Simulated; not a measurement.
**Run report: Mg$_{8}$HO$_{8}$, molecular dynamics (part 5 of 5)**

The same run, continued: Mg$_{8}$HO$_{8}$ (defect cell, 17 atoms in the cell); DFT PBE, scalar-relativistic, plane waves, PAW, PAW set soft_1, spin-polarised; cutoff 420 eV, 2×2×2 k-mesh, Fermi–Dirac smearing of 0.05 eV, collinear spins. The structure derives from an entry of the Crystallography Open Database. It belongs to a series of runs on one base structure; here: dynamics from the start.

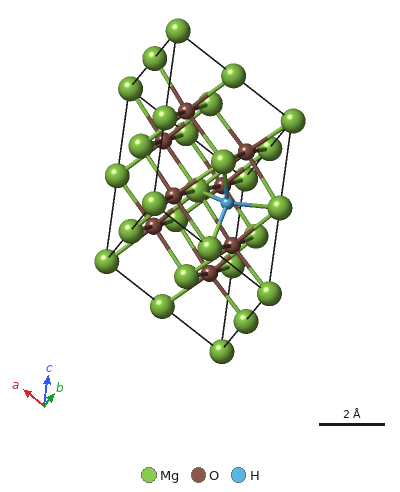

Fig. 1: The geometry at step 155 of the log (ball-and-stick view of the cell of the calculation, seen at an oblique angle).

Trajectory as extended XYZ, continued
```
17
Lattice="0.0000 3.8650 3.8650 3.8650 0.0000 3.8650 3.8650 3.8650 0.0000" Properties=species:S:1:pos:R:3:forces:R:3 step=139 time_fs=104.2 energy=-19955.03547 temperature=252.6
Mg   -0.0322   -0.0439    0.0030    0.4936   0.2427   0.4627
O     1.9469    1.8443    1.8902    0.4357   1.0062   2.1359
Mg    1.9153    1.8959    0.0445    0.1200   0.4239  -1.6276
O     3.8768    3.7947    1.9371   -0.6453   1.0466  -0.4017
Mg    1.9274   -0.0044    1.8888    0.1570  -0.2718   0.7942
O     3.8231    1.9590    3.8998    0.6984  -1.2555  -1.4911
Mg    3.8798    1.9243    1.8975   -0.0499   0.7160   0.6514
O     5.8359    3.9544    3.8115    0.1367  -0.2410   0.3326
Mg   -0.0177    1.9081    1.9071    0.4293   0.2432   1.0937
O     1.9206    3.8388    3.8432    0.0276   0.4149   0.2080
Mg    1.9240    3.8928    1.9538    0.7381   0.2813   0.0015
O     3.8206    5.7172    3.8242    1.1661   1.8647   0.3919
Mg    2.0049    1.9866    3.8702   -1.9923  -1.0498  -0.4826
O     3.8355    3.9866    5.8968    0.0139  -1.8349  -1.1459
Mg    3.9112    3.8875    3.8682   -0.6551  -0.4803  -0.1554
O     5.8203    5.8466    5.8524   -0.4837  -0.9399  -0.8333
H     4.9032    2.9641    4.8553   -0.5902  -0.1664   0.0658
17
Lattice="0.0000 3.8650 3.8650 3.8650 0.0000 3.8650 3.8650 3.8650 0.0000" Properties=species:S:1:pos:R:3:forces:R:3 step=143 time_fs=107.2 energy=-19955.04893 temperature=261.0
Mg   -0.0165   -0.0423   -0.0022    0.2535   0.2530   0.9155
O     1.9320    1.8438    1.9067    0.6384   1.0617   1.5688
Mg    1.9186    1.8962    0.0437   -0.2835   0.6614  -1.5495
O     3.8800    3.7939    1.9357   -0.5437   1.0741  -0.2734
Mg    1.9403    0.0005    1.8764   -0.1508  -0.4924   1.0179
O     3.8000    1.9421    3.9048    1.3782  -0.8400  -1.4484
Mg    3.8720    1.9240    1.8955   -0.0082   0.7857   0.8504
O     5.8514    3.9606    3.8077   -0.3295  -0.6318   0.4206
Mg   -0.0143    1.9173    1.9188    0.0491  -0.1136   0.9091
O     1.9256    3.8352    3.8200    0.0755   0.5872   0.7256
Mg    1.9286    3.8815    1.9462    0.8238   0.4013  -0.2841
O     3.8143    5.7211    3.8279    1.1724   1.8006   0.4372
Mg    2.0003    1.9851    3.8719   -2.1472  -1.1038  -0.4169
O     3.8481    3.9822    5.9132   -0.2435  -1.6376  -1.6077
Mg    3.9011    3.8968    3.8823   -0.3340  -0.7517  -0.6474
O     5.8044    5.8440    5.8402   -0.1718  -0.8309  -0.5613
H     4.8578    2.9658    4.8533   -0.1788  -0.2234  -0.0563
17
Lattice="0.0000 3.8650 3.8650 3.8650 0.0000 3.8650 3.8650 3.8650 0.0000" Properties=species:S:1:pos:R:3:forces:R:3 step=147 time_fs=110.2 energy=-19955.10980 temperature=292.7
Mg    0.0002   -0.0397   -0.0041    0.0023   0.2953   1.1674
O     1.9205    1.8490    1.9317    0.8145   0.9639   0.7716
Mg    1.9210    1.8988    0.0374   -0.5464   0.8388  -1.2765
O     3.8803    3.7990    1.9327   -0.3485   1.0326  -0.0826
Mg    1.9527    0.0037    1.8675   -0.4387  -0.5940   1.1834
O     3.7841    1.9205    3.9020    1.7024  -0.4262  -1.2922
Mg    3.8642    1.9265    1.8964    0.0091   0.6801   0.9963
O     5.8653    3.9635    3.8062   -0.7435  -1.0148   0.4655
Mg   -0.0106    1.9261    1.9337   -0.3453  -0.4846   0.6292
O     1.9311    3.8348    3.8007    0.1539   0.6859   1.1834
Mg    1.9360    3.8717    1.9375    0.6843   0.3792  -0.6178
O     3.8143    5.7347    3.8340    1.0305   1.4540   0.4852
Mg    1.9881    1.9796    3.8722   -2.0048  -1.0256  -0.2893
O     3.8594    3.9690    5.9210   -0.4754  -1.2156  -1.8760
Mg    3.8898    3.9034    3.8942   -0.0538  -0.8040  -1.0816
O     5.7875    5.8369    5.8248    0.1619  -0.6287  -0.2685
H     4.7979    2.9492    4.8470    0.3974  -0.1364  -0.0975
17
Lattice="0.0000 3.8650 3.8650 3.8650 0.0000 3.8650 3.8650 3.8650 0.0000" Properties=species:S:1:pos:R:3:forces:R:3 step=151 time_fs=113.2 energy=-19955.21654 temperature=346.9
Mg    0.0170   -0.0361   -0.0020   -0.2262   0.3675   1.1172
O     1.9134    1.8594    1.9610    0.9490   0.6715  -0.0496
Mg    1.9214    1.9044    0.0264   -0.6052   0.8285  -0.9888
O     3.8787    3.8096    1.9293   -0.0995   0.9198   0.1408
Mg    1.9637    0.0049    1.8628   -0.6633  -0.5735   1.2635
O     3.7773    1.8966    3.8922    1.6441   0.0236  -1.0126
Mg    3.8563    1.9314    1.9010    0.0231   0.4447   1.0735
O     5.8752    3.9608    3.8072   -0.9871  -1.2387   0.3734
Mg   -0.0081    1.9333    1.9510   -0.6159  -0.7078   0.2048
O     1.9374    3.8380    3.7877    0.2246   0.6913   1.4814
Mg    1.9459    3.8631    1.9266    0.4312   0.3863  -0.7215
O     3.8199    5.7562    3.8427    0.7484   0.8933   0.5181
Mg    1.9688    1.9705    3.8714   -1.5236  -0.8204  -0.0975
O     3.8682    3.9492    5.9188   -0.6233  -0.7291  -1.9106
Mg    3.8782    3.9072    3.9024    0.2163  -0.7885  -1.2836
O     5.7713    5.8264    5.8080    0.4724  -0.3762   0.0217
H     4.7697    2.9212    4.8323    0.6349   0.0078  -0.1302
17
Lattice="0.0000 3.8650 3.8650 3.8650 0.0000 3.8650 3.8650 3.8650 0.0000" Properties=species:S:1:pos:R:3:forces:R:3 step=155 time_fs=116.2 energy=-19955.35462 temperature=416.7
Mg    0.0331   -0.0311    0.0040   -0.4069   0.4438   0.7744
O     1.9114    1.8734    1.9902    1.0022   0.2436  -0.7533
Mg    1.9198    1.9129    0.0119   -0.4330   0.5664  -0.7955
O     3.8766    3.8253    1.9266    0.1589   0.7326   0.3641
Mg    1.9723    0.0040    1.8626   -0.8020  -0.4591   1.2388
O     3.7793    1.8727    3.8769    1.2934   0.5221  -0.6170
Mg    3.8485    1.9379    1.9093    0.0538   0.1496   1.0494
O     5.8798    3.9516    3.8101   -0.9998  -1.2065   0.1236
Mg   -0.0078    1.9380    1.9690   -0.6585  -0.6869  -0.3873
O     1.9449    3.8450    3.7826    0.2436   0.6025   1.5543
Mg    1.9574    3.8559    1.9132    0.1356   0.4614  -0.5041
O     3.8295    5.7826    3.8543    0.3517   0.2296   0.5078
Mg    1.9441    1.9585    3.8703   -0.7768  -0.5262   0.1360
O     3.8737    3.9253    5.9062   -0.6659  -0.2829  -1.7015
Mg    3.8674    3.9081    3.9061    0.4551  -0.8059  -1.2316
O     5.7577    5.8138    5.7912    0.7206  -0.1152   0.2871
H     4.7923    2.8936    4.8070    0.3279   0.1311  -0.0453
17
Lattice="0.0000 3.8650 3.8650 3.8650 0.0000 3.8650 3.8650 3.8650 0.0000" Properties=species:S:1:pos:R:3:forces:R:3 step=158 time_fs=118.5 energy=-19955.41864 temperature=450.3
Mg    0.0442   -0.0263    0.0105   -0.5058   0.4768   0.3954
O     1.9134    1.8849    2.0097    0.9599  -0.0903  -1.1659
Mg    1.9175    1.9206   -0.0010   -0.1881   0.2272  -0.7060
O     3.8755    3.8397    1.9259    0.3313   0.5440   0.5077
Mg    1.9770    0.0022    1.8654   -0.8502  -0.3316   1.1506
O     3.7855    1.8564    3.8630    0.9266   0.8898  -0.2785
Mg    3.8427    1.9432    1.9181    0.0945  -0.0704   0.9402
O     5.8798    3.9403    3.8128   -0.8723  -1.0087  -0.1332
Mg   -0.0091    1.9399    1.9817   -0.5545  -0.5733  -0.8503
O     1.9515    3.8524    3.7842    0.2037   0.4809   1.4577
Mg    1.9664    3.8516    1.9019   -0.0976   0.5307  -0.1734
O     3.8381    5.8035    3.8648    0.0077  -0.2635   0.4528
Mg    1.9235    1.9481    3.8697   -0.1317  -0.2828   0.3024
O     3.8755    3.9062    5.8906   -0.6375   0.0321  -1.3783
Mg    3.8602    3.9070    3.9060    0.5852  -0.8159  -1.1061
O     5.7499    5.8039    5.7795    0.8492   0.0655   0.4562
H     4.8291    2.8796    4.7853   -0.1204   0.1897   0.1285
17
Lattice="0.0000 3.8650 3.8650 3.8650 0.0000 3.8650 3.8650 3.8650 0.0000" Properties=species:S:1:pos:R:3:forces:R:3 step=162 time_fs=121.5 energy=-19955.40569 temperature=448.1
Mg    0.0576   -0.0185    0.0202   -0.5971   0.4527  -0.1390
O     1.9207    1.8998    2.0301    0.7823  -0.4525  -1.5463
Mg    1.9140    1.9316   -0.0203    0.1213  -0.2188  -0.4969
O     3.8757    3.8615    1.9273    0.4964   0.2350   0.6307
Mg    1.9806   -0.0011    1.8726   -0.8517  -0.1291   0.9541
O     3.7980    1.8389    3.8434    0.4042   1.2886   0.1654
Mg    3.8353    1.9500    1.9327    0.1766  -0.3190   0.6453
O     5.8757    3.9206    3.8157   -0.5953  -0.5923  -0.4702
Mg   -0.0124    1.9407    1.9960   -0.3321  -0.4214  -1.3016
O     1.9611    3.8645    3.7932    0.0687   0.2606   1.1655
Mg    1.9781    3.8475    1.8863   -0.3916   0.5825   0.3611
O     3.8494    5.8300    3.8810   -0.4565  -0.8288   0.3000
Mg    1.8957    1.9334    3.8700    0.7166   0.0224   0.4467
O     3.8749    3.8810    5.8635   -0.5635   0.4785  -0.7287
Mg    3.8525    3.9029    3.9024    0.6632  -0.7505  -0.9418
O     5.7435    5.7909    5.7660    0.9312   0.2658   0.6239
H     4.8664    2.8746    4.7674   -0.5727   0.1263   0.3318
17
Lattice="0.0000 3.8650 3.8650 3.8650 0.0000 3.8650 3.8650 3.8650 0.0000" Properties=species:S:1:pos:R:3:forces:R:3 step=166 time_fs=124.5 energy=-19955.32217 temperature=411.6
Mg    0.0689   -0.0090    0.0294   -0.6633   0.3304  -0.5784
O     1.9321    1.9123    2.0423    0.4947  -0.6608  -1.7024
Mg    1.9108    1.9419   -0.0415    0.2515  -0.4238  -0.0022
O     3.8785    3.8847    1.9321    0.5546  -0.1240   0.6346
Mg    1.9811   -0.0050    1.8832   -0.7938   0.0828   0.6910
O     3.8128    1.8284    3.8245   -0.0936   1.5012   0.5498
Mg    3.8285    1.9557    1.9496    0.2949  -0.4877   0.1747
O     5.8684    3.8976    3.8161   -0.3013  -0.1318  -0.6628
Mg   -0.0170    1.9401    2.0058   -0.1118  -0.3222  -1.4476
O     1.9711    3.8781    3.8086   -0.1477  -0.0030   0.7535
Mg    1.9884    3.8454    1.8720   -0.6344   0.5359   0.8265
O     3.8584    5.8522    3.8988   -0.8464  -1.2182   0.0608
Mg    1.8703    1.9187    3.8718    1.4360   0.2681   0.4446
O     3.8713    3.8582    5.8324   -0.4935   0.9684   0.1063
Mg    3.8471    3.8962    3.8954    0.6444  -0.5648  -0.8305
O     5.7421    5.7793    5.7559    0.9075   0.4068   0.7089
H     4.8581    2.8789    4.7761   -0.4977  -0.1572   0.2733
17
Lattice="0.0000 3.8650 3.8650 3.8650 0.0000 3.8650 3.8650 3.8650 0.0000" Properties=species:S:1:pos:R:3:forces:R:3 step=170 time_fs=127.5 energy=-19955.18433 temperature=348.3
Mg    0.0778    0.0017    0.0367   -0.7181   0.1202  -0.8584
O     1.9463    1.9214    2.0454    0.1469  -0.7304  -1.5860
Mg    1.9085    1.9508   -0.0627    0.2988  -0.4953   0.6482
O     3.8843    3.9072    1.9403    0.4857  -0.5082   0.4904
Mg    1.9788   -0.0085    1.8964   -0.6801   0.2751   0.3738
O     3.8271    1.8258    3.8085   -0.5489   1.4761   0.8495
Mg    3.8228    1.9597    1.9672    0.4486  -0.5767  -0.4298
O     5.8594    3.8738    3.8130   -0.0714   0.3123  -0.6038
Mg   -0.0220    1.9382    2.0105    0.0385  -0.2667  -1.2798
O     1.9804    3.8917    3.8280   -0.4084  -0.2790   0.2925
Mg    1.9966    3.8451    1.8605   -0.8527   0.3599   1.0842
O     3.8628    5.8679    3.9171   -1.0700  -1.3960  -0.2339
Mg    1.8499    1.9049    3.8751    1.9359   0.4534   0.2860
O     3.8649    3.8406    5.8017   -0.4056   1.4283   0.9610
Mg    3.8440    3.8874    3.8853    0.6058  -0.3239  -0.6954
O     5.7456    5.7699    5.7495    0.7854   0.4856   0.7032
H     4.8099    2.8703    4.8069    0.0095  -0.3348  -0.0018
```

The run was set up as follows.

Input
```yaml
accuracy: low
crystal:
  lattice:
    - [0.0, 3.865, 3.865]
    - [3.865, 0.0, 3.865]
    - [3.865, 3.865, 0.0]
  atoms:
    - { symbol: Mg, position: [-0.00094251, 0.00234232, -0.00043487] }
    - { symbol: O, position: [0.24463699, 0.26553302, 0.24521482], spin: 0.08 }
    - { symbol: Mg, position: [-0.00257239, 0.00096454, 0.50105714] }
    - { symbol: O, position: [0.25020328, 0.25004466, 0.75017415] }
    - { symbol: Mg, position: [-0.00094982, 0.4994741, -0.00042628] }
    - { symbol: O, position: [0.24472499, 0.74516789, 0.2452886], spin: 0.08 }
    - { symbol: Mg, position: [-0.00095043, 0.49945776, 0.50246537] }
    - { symbol: O, position: [0.24462169, 0.74507899, 0.76569962], spin: 0.08 }
    - { symbol: Mg, position: [0.50036113, 0.00076064, -0.00146163] }
    - { symbol: O, position: [0.74961339, 0.25008147, 0.25071318] }
    - { symbol: Mg, position: [0.50057745, 0.0009701, 0.50106264] }
    - { symbol: O, position: [0.74959975, 0.2500453, 0.75017456] }
    - { symbol: Mg, position: [0.50192091, 0.49947533, -0.00042521] }
    - { symbol: O, position: [0.7648544, 0.74516315, 0.24528399], spin: 0.08 }
    - { symbol: Mg, position: [0.50041598, 0.49828109, 0.50090814] }
    - { symbol: O, position: [0.74960165, 0.75061874, 0.75019917] }
    - { symbol: H, position: [0.37405454, 0.87574841, 0.37622541], spin: 0.32 }
magnetization:
  spin_polarized: true
basis:
  ecutwfc: 420.0
kpoints:
  mp_grid: { grid: [2, 2, 2] }
hamiltonian:
  xc: pbe
  pseudopotentials: { kind: paw, paw: { folder: soft_1 } }
scf:
  occupations: { method: fermi_dirac, width: 0.05 }
  lower_state_search: "off"
md:
  timestep: 0.75
  n_steps: 170
  ensemble: nvt_nose_hoover
  temperature: 600.0
  initial_velocities: maxwell_boltzmann
  seed: 377005
  nose_hoover: { tau: 200.0, chain_length: 1 }
```

Run as:
```bash
dft run input.yaml --threads 1 --pin off --max-ram 3072MiB --backend cpu --events-out ev --progress --plain --runs-dir out
```

Summary

```tsv
quantity	value
outcome	finished
mean temperature over the second half	327 K
trajectory	170 steps, 127.5 fs
ensemble	nvt_nose_hoover
temperature in the input	600.0 K
time step	0.75 fs
electrons treated	129
potential energy (free energy of the electrons) (last step)	−19955.1843 eV
Fermi energy (last step)	16.251 eV
net moment of the cell (last step)	0.75 μB
integrated absolute moment (last step)	0.79 μB
largest force (length of the vector) (last step)	2.009 eV/Å
hardware	1 thread of Arm Neoverse V1, 24 GiB of memory available, shared host
wall time	20 min
peak memory	0.46 GiB
```

Notes

The input asks for low accuracy. The k-point mesh may be coarse for a cell of this size, so the results may not be converged. So short a trajectory is not equilibrated. The mean temperature stays far from the 600 K of the thermostat over the second half: the run isn't equilibrated.
